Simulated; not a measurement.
# Valence spectra of YSi₂ from ultraviolet to X-rays

YSi₂ in the hexagonal space group P6/mmm; a = 3.850 Å and c = 4.140 Å. An LDA calculation by the program (a plane-wave cutoff of 420 eV and 12 × 12 × 10 k-points); the density of states was taken on 18 × 18 × 14 k-points. Each shell's density of states is weighted with its atomic cross section and its angular factor (linearly polarised light, analyser at 0°) and broadened (Gaussian of 0.6 eV, Lorentzian of 0.2 eV growing by 0.03 eV per eV of depth).

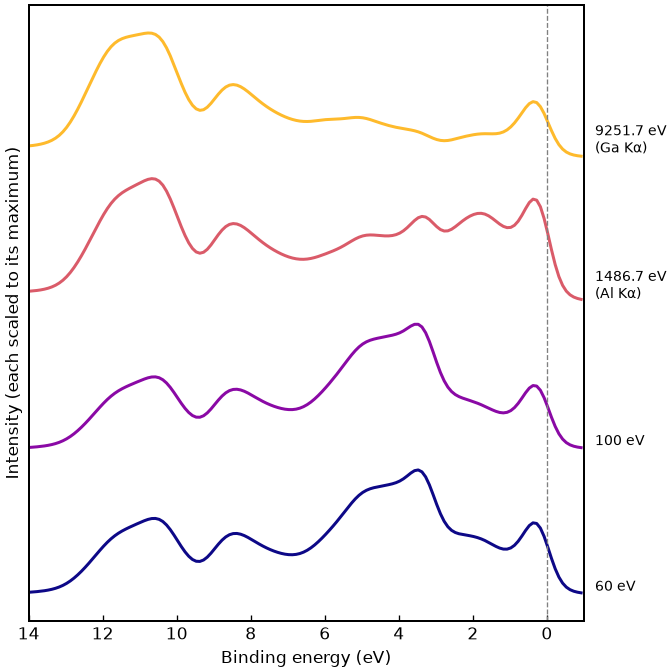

Shares of the plotted intensity:

```
    photon energy  Si 3s (%)  Si 3p (%)  Y 4d (%)  Y 5s (%)
            60 eV         31         58        10         1
           100 eV         31         65         3         1
1486.7 eV (Al Kα)         48         14        30         3
9251.7 eV (Ga Kα)         73          3         5        12
```

The strongest peak in the plot lies at 3.5 eV for 60 eV photons and at 10.8 eV for 9251.7 eV photons. Si 3s gives 31 % of the plotted intensity at 60 eV and 73 % at 9251.7 eV. Another strong line lies outside the plot: Y 4p at 22.6 eV.

Measured spectra hold satellites and a background too, and their peaks are shifted by self-energy effects.

Measured cost: 4.4 s on 4 threads of AMD EPYC 7B13 (Zen 3), shared host (SCF, bands and DOS, LDA, YSi2, 3 atoms, k-mesh 12×12×10, cutoff 420 eV, dense mesh 18×18×14).
